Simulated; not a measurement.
# Preparing SrAl2S4 (Cccm) as a host crystal, part 3 of 3

Aim: the runs on the perfect crystal SrAl2S4 (Cccm) that a defect calculation needs first.

Plane-wave PAW DFT, PBEsol; single point of the host's primitive cell on a dense mesh (the session's first sound run).

So far: Starting point; Primitive cell on a dense mesh; Self-consistent run; Defect free supercell relaxed from its symmetric sites.

### Step 5. Defect free supercell relaxed from displaced atoms

This step: plane-wave PAW DFT, PBEsol; relaxation of the defect-free supercell from random displacements, a test of the host's stability.

Contents of pristine.rattled/input.yaml:

```yaml
crystal:
  lattice:
    - [11.834171263, 10.3668170904, 0.0]
    - [-5.9170856315, 10.3668170904, 0.0]
    - [0.0, 0.0, 10.4147745214]
  atoms:
    - { symbol: Sr, position: [0.1666666667, 0.3333333333, 0.25] }
    - { symbol: Sr, position: [0.1666666667, 0.8333333333, 0.25] }
    - { symbol: Sr, position: [0.5, 0.0, 0.25] }
    - { symbol: Sr, position: [0.5, 0.5, 0.25] }
    - { symbol: Sr, position: [0.8333333333, 0.1666666667, 0.25] }
    - { symbol: Sr, position: [0.8333333333, 0.6666666667, 0.25] }
    - { symbol: Sr, position: [0.1666666667, 0.3333333333, 0.75] }
    - { symbol: Sr, position: [0.1666666667, 0.8333333333, 0.75] }
    - { symbol: Sr, position: [0.5, 0.0, 0.75] }
    - { symbol: Sr, position: [0.5, 0.5, 0.75] }
    - { symbol: Sr, position: [0.8333333333, 0.1666666667, 0.75] }
    - { symbol: Sr, position: [0.8333333333, 0.6666666667, 0.75] }
    - { symbol: Al, position: [0.0798757877, 0.1585472861, 0.0] }
    - { symbol: Al, position: [0.0798757877, 0.6585472861, 0.0] }
    - { symbol: Al, position: [0.413209121, 0.3252139528, 0.0] }
    - { symbol: Al, position: [0.413209121, 0.8252139528, 0.0] }
    - { symbol: Al, position: [0.7465424543, 0.4918806195, 0.0] }
    - { symbol: Al, position: [0.7465424543, 0.9918806195, 0.0] }
    - { symbol: Al, position: [0.2534575457, 0.0081193805, 0.0] }
    - { symbol: Al, position: [0.2534575457, 0.5081193805, 0.0] }
    - { symbol: Al, position: [0.586790879, 0.1747860472, 0.0] }
    - { symbol: Al, position: [0.586790879, 0.6747860472, 0.0] }
    - { symbol: Al, position: [0.9201242123, 0.3414527139, 0.0] }
    - { symbol: Al, position: [0.9201242123, 0.8414527139, 0.0] }
    - { symbol: Al, position: [0.0790729281, 0.1593501456, 0.5] }
    - { symbol: Al, position: [0.0790729281, 0.6593501456, 0.5] }
    - { symbol: Al, position: [0.4124062615, 0.3260168122, 0.5] }
    - { symbol: Al, position: [0.4124062615, 0.8260168122, 0.5] }
    - { symbol: Al, position: [0.7457395948, 0.4926834789, 0.5] }
    - { symbol: Al, position: [0.7457395948, 0.9926834789, 0.5] }
    - { symbol: Al, position: [0.2542604052, 0.0073165211, 0.5] }
    - { symbol: Al, position: [0.2542604052, 0.5073165211, 0.5] }
    - { symbol: Al, position: [0.5875937385, 0.1739831878, 0.5] }
    - { symbol: Al, position: [0.5875937385, 0.6739831878, 0.5] }
    - { symbol: Al, position: [0.9209270719, 0.3406498544, 0.5] }
    - { symbol: Al, position: [0.9209270719, 0.8406498544, 0.5] }
    - { symbol: S, position: [0.0607114441, 0.3539918753, 0.0] }
    - { symbol: S, position: [0.0607114441, 0.8539918753, 0.0] }
    - { symbol: S, position: [0.3940447775, 0.0206585419, 0.0] }
    - { symbol: S, position: [0.3940447775, 0.5206585419, 0.0] }
    - { symbol: S, position: [0.7273781108, 0.1873252086, 0.0] }
    - { symbol: S, position: [0.7273781108, 0.6873252086, 0.0] }
    - { symbol: S, position: [0.2726218892, 0.3126747914, 0.0] }
    - { symbol: S, position: [0.2726218892, 0.8126747914, 0.0] }
    - { symbol: S, position: [0.6059552225, 0.4793414581, 0.0] }
    - { symbol: S, position: [0.6059552225, 0.9793414581, 0.0] }
    - { symbol: S, position: [0.9392885559, 0.1460081247, 0.0] }
    - { symbol: S, position: [0.9392885559, 0.6460081247, 0.0] }
    - { symbol: S, position: [0.2157574355, 0.1989458839, 0.5] }
    - { symbol: S, position: [0.2157574355, 0.6989458839, 0.5] }
    - { symbol: S, position: [0.5490907688, 0.3656125506, 0.5] }
    - { symbol: S, position: [0.5490907688, 0.8656125506, 0.5] }
    - { symbol: S, position: [0.8824241022, 0.0322792172, 0.5] }
    - { symbol: S, position: [0.8824241022, 0.5322792172, 0.5] }
    - { symbol: S, position: [0.1175758978, 0.4677207828, 0.5] }
    - { symbol: S, position: [0.1175758978, 0.9677207828, 0.5] }
    - { symbol: S, position: [0.4509092312, 0.1343874494, 0.5] }
    - { symbol: S, position: [0.4509092312, 0.6343874494, 0.5] }
    - { symbol: S, position: [0.7842425645, 0.3010541161, 0.5] }
    - { symbol: S, position: [0.7842425645, 0.8010541161, 0.5] }
    - { symbol: S, position: [0.0, 0.25, 0.3348619159] }
    - { symbol: S, position: [0.0, 0.75, 0.3348619159] }
    - { symbol: S, position: [0.3333333333, 0.4166666667, 0.3348619159] }
    - { symbol: S, position: [0.3333333333, 0.9166666667, 0.3348619159] }
    - { symbol: S, position: [0.6666666667, 0.0833333333, 0.3348619159] }
    - { symbol: S, position: [0.6666666667, 0.5833333333, 0.3348619159] }
    - { symbol: S, position: [0.1666666667, 0.0833333333, 0.1651380841] }
    - { symbol: S, position: [0.1666666667, 0.5833333333, 0.1651380841] }
    - { symbol: S, position: [0.5, 0.25, 0.1651380841] }
    - { symbol: S, position: [0.5, 0.75, 0.1651380841] }
    - { symbol: S, position: [0.8333333333, 0.4166666667, 0.1651380841] }
    - { symbol: S, position: [0.8333333333, 0.9166666667, 0.1651380841] }
    - { symbol: S, position: [0.0, 0.25, 0.6651380841] }
    - { symbol: S, position: [0.0, 0.75, 0.6651380841] }
    - { symbol: S, position: [0.3333333333, 0.4166666667, 0.6651380841] }
    - { symbol: S, position: [0.3333333333, 0.9166666667, 0.6651380841] }
    - { symbol: S, position: [0.6666666667, 0.0833333333, 0.6651380841] }
    - { symbol: S, position: [0.6666666667, 0.5833333333, 0.6651380841] }
    - { symbol: S, position: [0.1666666667, 0.0833333333, 0.8348619159] }
    - { symbol: S, position: [0.1666666667, 0.5833333333, 0.8348619159] }
    - { symbol: S, position: [0.5, 0.25, 0.8348619159] }
    - { symbol: S, position: [0.5, 0.75, 0.8348619159] }
    - { symbol: S, position: [0.8333333333, 0.4166666667, 0.8348619159] }
    - { symbol: S, position: [0.8333333333, 0.9166666667, 0.8348619159] }
basis:
  ecutwfc: 420
  xc_grid: 2
hamiltonian:
  xc: pbesol
kpoints:
  mp_grid: { grid: [1, 1, 1] }
scf:
  occupations: { method: fermi_dirac, width: 0.01 }
  max_iter: 80
output:
  forces: true
relax:
  f_tol: 0.01
  max_steps: 120
  random_displacement: { amplitude: 0.08, seed: 57 }
checkpoint:
  write: "../pristine.rattled.run"
  compress: false
  write_wavefunctions: false
  write_every: 100000
```

Run with:

```bash
$ dft run input.yaml --threads 4 --pin off --max-ram 7536MiB --backend cpu --events-out ev --progress --plain --runs-dir out
```

Numbers of over 12 decimals in the logs are rounded to 6 here.

The log of the run:

```text
[...]
Crystal: 84 atoms, lattice volume = 1916.569 Å³
Basis set: ecut = 420 eV, 37457 PW (Γ), exchange–correlation on 216×160×144 points (8 copies of the dense FFT grid, shifted against one another)
Bands: 324, of which v1, the nominal top of the filled ones, is band 240 counted from 1 (239 counted from 0)
Symmetry: 1 space group operations
k-points: 1
[...]
SCF iter   1: F=—  HF=-97091.056003 eV  |F-HF|=—  |Δ(HF+E_count)|=         —  Δρ=3.36e-3  dr2=3.39e-1  ethr=1.77e-3  ⟨swp⟩=9.0  Hψ=1883  notcnv=0  defer=49
[...]
SCF iter   6: F=-97090.968135 eV  HF=-97090.968134 eV  |F-HF|=5.72e-7  |Δ(HF+E_count)|=   5.55e-6  Δρ=5.56e-6  dr2=1.32e-6  ethr=5.21e-10  ⟨swp⟩=4.0  Hψ=1036  notcnv=0
SCF 1 converged in 6 iterations: F = -97090.968135 eV  dr2 = 1.32e-6
[...]
relax step   1: F+E_penalty+E_count = -97090.96813488 eV  Δ(F+E_penalty+E_count) = +0.000e0 eV  max|allowed force component| = 2.386e0 eV/Å  Δτ_max = 0.0000 Å  (6 SCF iters, dr2 threshold 2.50e-6 eV, accepted)
[...]
relax step   2: F+E_penalty+E_count = -97092.97253628 eV  Δ(F+E_penalty+E_count) = -2.004e0 eV  max|allowed force component| = 7.980e-1 eV/Å  Δτ_max = 0.1751 Å  (6 SCF iters, dr2 threshold 1.00e-4 eV, accepted)
relax step   3: F+E_penalty+E_count = -97093.54003197 eV  Δ(F+E_penalty+E_count) = -5.675e-1 eV  max|allowed force component| = 4.293e-2 eV/Å  Δτ_max = 0.1107 Å  (5 SCF iters, dr2 threshold 3.98e-5 eV, accepted)
relax step   4: F+E_penalty+E_count = -97093.51728669 eV  Δ(F+E_penalty+E_count) = +2.275e-2 eV  max|allowed force component| = 1.613e-1 eV/Å  Δτ_max = 0.0374 Å  (7 SCF iters, dr2 threshold 1.15e-7 eV, rejected (line search))
relax step   5: F+E_penalty+E_count = -97093.54458812 eV  Δ(F+E_penalty+E_count) = -4.556e-3 eV  max|allowed force component| = 1.497e-2 eV/Å  Δτ_max = 0.0181 Å  (6 SCF iters, accepted)
SCF iter   1: F=—  HF=-97093.543083 eV  |F-HF|=—  |Δ(HF+E_count)|=         —  Δρ=2.58e-4  dr2=1.09e-3  ethr=2.12e-6  ⟨swp⟩=4.0  Hψ=590  notcnv=0  defer=77
[...]
SCF iter   5: F=-97093.545462 eV  HF=-97093.545462 eV  |F-HF|=2.15e-8  |Δ(HF+E_count)|=   1.86e-7  Δρ=1.54e-6  dr2=7.40e-8  ethr=2.08e-11  ⟨swp⟩=5.0  Hψ=1146  notcnv=0
SCF 6 converged in 5 iterations: F = -97093.545462 eV  dr2 = 7.40e-8
relax step   6: F+E_penalty+E_count = -97093.54546194 eV  Δ(F+E_penalty+E_count) = -8.738e-4 eV  max|allowed force component| = 6.546e-3 eV/Å  Δτ_max = 0.0071 Å  (5 SCF iters, accepted)
SCF converged after 5 iterations
Free energy (F): -97093.545462 eV
[...]
Internal energy: -97093.545462 eV  (E = F + TS)
E sigma→0 (E₀):  -97093.545462 eV
Fermi energy:    6.341155 eV
[...]
--- Forces (eV/Å), atoms counted from 1 ---
  atom   1  Sr     0.00058034     0.00037945     0.00066243
  atom   2  Sr     0.00100052     0.00002635    -0.00009294
  atom   3  Sr    -0.00089475    -0.00038570    -0.00036820
  atom   4  Sr    -0.00130898    -0.00002551     0.00057845
  atom   5  Sr     0.00002369    -0.00158621    -0.00051855
  atom   6  Sr    -0.00009418     0.00002187     0.00058919
  atom   7  Sr    -0.00109306    -0.00001651     0.00025798
  atom   8  Sr    -0.00062543    -0.00101276     0.00014441
  atom   9  Sr     0.00029415     0.00140068     0.00118785
  atom  10  Sr     0.00034991     0.00135472    -0.00045946
  atom  11  Sr     0.00041573    -0.00012124     0.00009232
  atom  12  Sr     0.00097784     0.00013228    -0.00166768
  atom  13  Al    -0.00191227    -0.00318901     0.00199851
  atom  14  Al     0.00010631    -0.00361905     0.00049806
  atom  15  Al     0.00076589    -0.00286581     0.00060192
  atom  16  Al    -0.00153235    -0.00534277     0.00229988
  atom  17  Al    -0.00080815    -0.00299180     0.00073544
  atom  18  Al    -0.00086817    -0.00422718     0.00090755
  atom  19  Al     0.00147452     0.00423644    -0.00052563
  atom  20  Al     0.00036667     0.00493146    -0.00116757
  atom  21  Al     0.00009113     0.00331430    -0.00107828
  atom  22  Al     0.00178570     0.00260954    -0.00082231
  atom  23  Al     0.00169430     0.00252991    -0.00103722
  atom  24  Al    -0.00036106     0.00322465    -0.00036977
  atom  25  Al     0.00048417     0.00355978    -0.00059409
  atom  26  Al    -0.00227467     0.00182511     0.00002077
  atom  27  Al    -0.00203503     0.00264387    -0.00131383
  atom  28  Al     0.00010359     0.00352940    -0.00237192
  atom  29  Al     0.00167846     0.00109728     0.00033227
  atom  30  Al    -0.00095622    -0.00014602    -0.00146392
  atom  31  Al     0.00132734    -0.00175147     0.00028174
  atom  32  Al     0.00080997    -0.00332513     0.00159339
  atom  33  Al     0.00021418    -0.00204892     0.00163696
  atom  34  Al    -0.00137709    -0.00178195     0.00081615
  atom  35  Al    -0.00165196    -0.00012619    -0.00031707
  atom  36  Al     0.00121782    -0.00241689     0.00023227
  atom  37  S     -0.00438692    -0.00248448    -0.00084605
  atom  38  S     -0.00401368     0.00000523    -0.00097856
  atom  39  S     -0.00651654    -0.00247713     0.00072524
  atom  40  S     -0.00648655    -0.00143311    -0.00065802
[...]
atom  73  S     -0.00164734     0.00003440     0.00182599
  atom  74  S     -0.00078313     0.00067794    -0.00058866
  atom  75  S     -0.00265801     0.00007306     0.00048931
  atom  76  S     -0.00118582    -0.00028455     0.00064952
  atom  77  S     -0.00019783     0.00046021     0.00024595
  atom  78  S     -0.00071990     0.00106894     0.00036189
  atom  79  S      0.00414043     0.00107132     0.00010064
  atom  80  S      0.00193889    -0.00059028     0.00292298
  atom  81  S      0.00153450    -0.00121654     0.00122690
  atom  82  S     -0.00072386    -0.00119312     0.00100777
  atom  83  S      0.00030762     0.00147589    -0.00082929
  atom  84  S      0.00177853     0.00053173    -0.00054135
  max |Σ_I F_I| component: 7.75e-5 eV/Å
--- Relaxed structure (6 steps of the walk, 5 accepted, 0 SCFs on fresh bases) ---
  F+E_penalty+E_count = -97093.54546194 eV   max|allowed force component| = 6.546e-3 eV/Å
  atoms:
    - { symbol: Sr, position: [0.166486, 0.333554, 0.250701] }
    - { symbol: Sr, position: [0.166466, 0.833581, 0.250669] }
    - { symbol: Sr, position: [0.499849, 0.000117, 0.250665] }
    - { symbol: Sr, position: [0.499884, 0.500082, 0.250654] }
    - { symbol: Sr, position: [0.833164, 0.166889, 0.250701] }
    - { symbol: Sr, position: [0.833184, 0.666874, 0.250667] }
    - { symbol: Sr, position: [0.166532, 0.333505, 0.750802] }
    - { symbol: Sr, position: [0.166503, 0.833535, 0.750822] }
    - { symbol: Sr, position: [0.499808, 0.000152, 0.750735] }
    - { symbol: Sr, position: [0.499809, 0.500143, 0.750827] }
    - { symbol: Sr, position: [0.833160, 0.166861, 0.750854] }
    - { symbol: Sr, position: [0.833130, 0.666849, 0.750840] }
    - { symbol: Al, position: [0.079692, 0.159038, 0.000804] }
    - { symbol: Al, position: [0.079710, 0.659006, 0.000715] }
    - { symbol: Al, position: [0.413016, 0.325612, 0.000740] }
    - { symbol: Al, position: [0.413024, 0.825673, 0.000655] }
    - { symbol: Al, position: [0.746343, 0.492349, 0.000749] }
    - { symbol: Al, position: [0.746353, 0.992318, 0.000742] }
    - { symbol: Al, position: [0.253311, 0.008088, 0.000693] }
    - { symbol: Al, position: [0.253314, 0.508025, 0.000753] }
    - { symbol: Al, position: [0.586634, 0.174650, 0.000690] }
    - { symbol: Al, position: [0.586628, 0.674726, 0.000756] }
    - { symbol: Al, position: [0.919983, 0.341429, 0.000778] }
    - { symbol: Al, position: [0.919971, 0.841345, 0.000749] }
    - { symbol: Al, position: [0.078825, 0.159343, 0.500770] }
    - { symbol: Al, position: [0.078880, 0.659353, 0.500744] }
    - { symbol: Al, position: [0.412179, 0.325968, 0.500739] }
    - { symbol: Al, position: [0.412108, 0.825916, 0.500745] }
    - { symbol: Al, position: [0.745484, 0.492663, 0.500708] }
    - { symbol: Al, position: [0.745533, 0.992679, 0.500802] }
    - { symbol: Al, position: [0.254128, 0.007671, 0.500750] }
    - { symbol: Al, position: [0.254213, 0.507726, 0.500729] }
    - { symbol: Al, position: [0.587478, 0.174318, 0.500739] }
    - { symbol: Al, position: [0.587478, 0.674335, 0.500726] }
    - { symbol: Al, position: [0.920818, 0.341025, 0.500768] }
    - { symbol: Al, position: [0.920848, 0.841044, 0.500834] }
    - { symbol: S, position: [0.060568, 0.354702, 0.000777] }
    - { symbol: S, position: [0.060542, 0.854662, 0.000775] }
    - { symbol: S, position: [0.393918, 0.021320, 0.000656] }
    - { symbol: S, position: [0.393915, 0.521259, 0.000783] }
    - { symbol: S, position: [0.727204, 0.187972, 0.000735] }
    - { symbol: S, position: [0.727210, 0.688013, 0.000735] }
    - { symbol: S, position: [0.272427, 0.312372, 0.000749] }
    - { symbol: S, position: [0.272417, 0.812442, 0.000731] }
    - { symbol: S, position: [0.605766, 0.479061, 0.000748] }
    - { symbol: S, position: [0.605777, 0.979003, 0.000719] }
    - { symbol: S, position: [0.939104, 0.145764, 0.000821] }
    - { symbol: S, position: [0.939137, 0.645681, 0.000695] }
    - { symbol: S, position: [0.215354, 0.199696, 0.500760] }
    - { symbol: S, position: [0.215390, 0.699754, 0.500727] }
    - { symbol: S, position: [0.548682, 0.366348, 0.500767] }
    - { symbol: S, position: [0.548605, 0.866375, 0.500736] }
    - { symbol: S, position: [0.882034, 0.033077, 0.500786] }
    - { symbol: S, position: [0.881980, 0.533077, 0.500718] }
    - { symbol: S, position: [0.117707, 0.467325, 0.500768] }
    - { symbol: S, position: [0.117605, 0.967321, 0.500761] }
    - { symbol: S, position: [0.450953, 0.133953, 0.500694] }
    - { symbol: S, position: [0.450983, 0.633884, 0.500701] }
    - { symbol: S, position: [0.784315, 0.300611, 0.500773] }
    - { symbol: S, position: [0.784350, 0.800633, 0.500794] }
    - { symbol: S, position: [-0.000171, 0.250188, 0.335802] }
    - { symbol: S, position: [-0.000169, 0.750264, 0.335828] }
    - { symbol: S, position: [0.333179, 0.416835, 0.335772] }
    - { symbol: S, position: [0.333123, 0.916838, 0.335782] }
    - { symbol: S, position: [0.666501, 0.083485, 0.335816] }
    - { symbol: S, position: [0.666490, 0.583532, 0.335747] }
    - { symbol: S, position: [0.166577, 0.083580, 0.165586] }
    - { symbol: S, position: [0.166507, 0.583532, 0.165566] }
    - { symbol: S, position: [0.499854, 0.250087, 0.165536] }
    - { symbol: S, position: [0.499786, 0.750163, 0.165548] }
    - { symbol: S, position: [0.833174, 0.416921, 0.165579] }
    - { symbol: S, position: [0.833153, 0.916827, 0.165574] }
    - { symbol: S, position: [-0.000160, 0.250201, 0.665724] }
    - { symbol: S, position: [-0.000137, 0.750124, 0.665754] }
    - { symbol: S, position: [0.333196, 0.416816, 0.665704] }
    - { symbol: S, position: [0.333143, 0.916805, 0.665714] }
    - { symbol: S, position: [0.666480, 0.083495, 0.665733] }
    - { symbol: S, position: [0.666477, 0.583461, 0.665687] }
    - { symbol: S, position: [0.166415, 0.083553, 0.835923] }
    - { symbol: S, position: [0.166529, 0.583545, 0.835889] }
    - { symbol: S, position: [0.499816, 0.250183, 0.835882] }
    - { symbol: S, position: [0.499860, 0.750173, 0.835869] }
    - { symbol: S, position: [0.833143, 0.416829, 0.835943] }
    - { symbol: S, position: [0.833157, 0.916848, 0.835926] }
```

It took 28 s on 4 threads of Intel Xeon 6975P-C (Granite Rapids), shared host; peak memory 2.1 GiB.

Step by step:

```tsv
step	energy less that of the first step (eV)	largest force component (eV/Å)
1	0.0000	2.3856
2	-2.0044	0.7980
3	-2.5719	0.0429
4	-2.5492	0.1613
5	-2.5765	0.0150
6	-2.5773	0.0065
```

Relaxation step 4 was tried and not accepted.

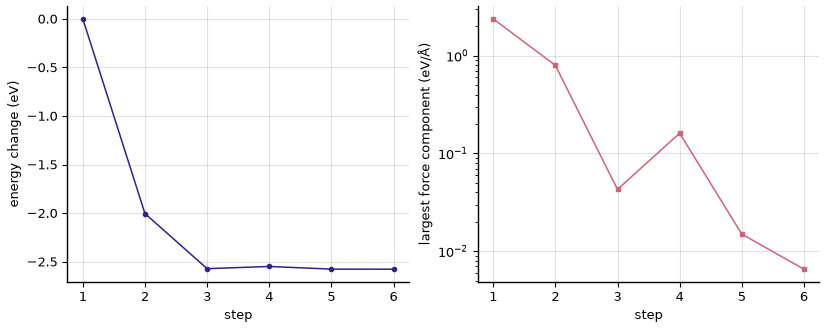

Energy and largest force along the relaxation.

The relaxation ends 31 meV an atom lower than the displaced start, with a largest force component of 0.0065 eV/Å.

### Step 6. Summary of results

| Property | Result |
| --- | --- |
| supercell relaxed in its symmetry less the displaced and relaxed one | 0.000 eV |
| energy an atom at the zone centre alone less that on the dense mesh | 0.013 eV |

What this shows: Step 5: The energy fell by 2.577 eV from the randomly displaced start; against the sites as typed, S58 ends farthest off, by 0.01 Å, once the mean shift is taken out. The displaced cell ends within 0.01 eV of the symmetric one relaxed in its symmetry, so no lower structure shows in this supercell. All at zero temperature.

[Logs are printed without paths, hosts, clocks, repeated set-up lines and the standing remarks that a program may print on its own settings, such as how far it seeks lower states.]

[Hosts, paths, dates, database ids (printed as entryN), source tags and the programs' standing remarks are cut or masked in the printed files.]

[Runs of the host that timed out are not shown.]

[For some hosts the program warned that the k-mesh of the response run may be too coarse for force constants and the static dielectric constant; such warnings are not always shown.]
